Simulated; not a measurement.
# Electron–phonon coupling along the phonon dispersion of Cd

Cadmium (Cd, space group P6₃/mmc, No. 194), with a = 2.998 Å and c = 5.934 Å. Computed with PBE: phonons by linear response on 7 × 7 × 3 wavevectors and couplings interpolated to a 42 × 42 × 16 mesh, at the computed lattice constants. The area of each dot shows the half width of that phonon.

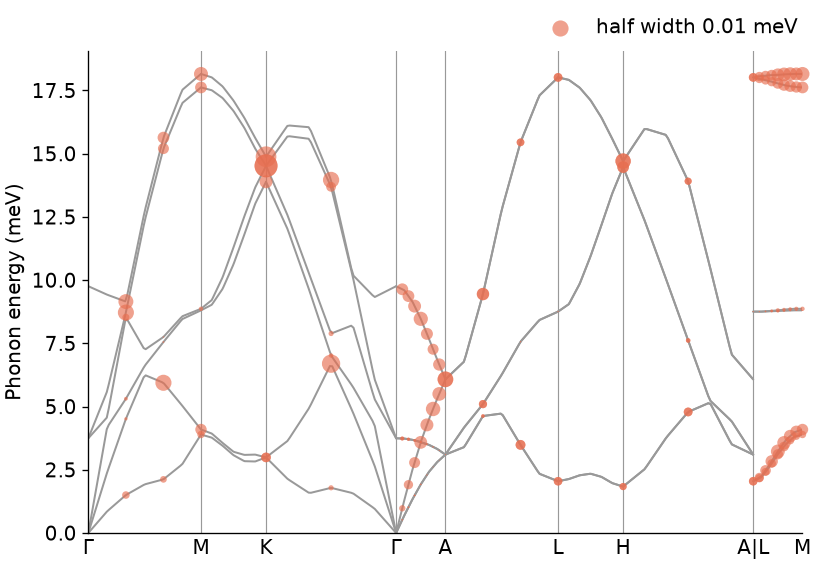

Phonons decay into electron–hole pairs, which gives them a width. The largest half width on these lines is 0.020 meV, for a phonon of 14.5 meV at K. Dots stand at the 27 wavevectors for which widths are at hand; bare stretches of the lines say nothing on damping. Summed over the whole zone the coupling constant is λ = 1.08. Halving the mesh of the coupling within this run changes λ by 2 %, so it is settled no better than that.

Cost of the run (DFPT phonons and electron-phonon coupling, PBE, Cd, 2 atoms, k-mesh 21×21×9, cutoff 420 eV, q-mesh 7×7×3, dense mesh 42×42×16): 4.1 min of wall time on 1 × NVIDIA GB200 (shared by up to 2 runs) with 16 threads of Arm Neoverse V2, shared host.
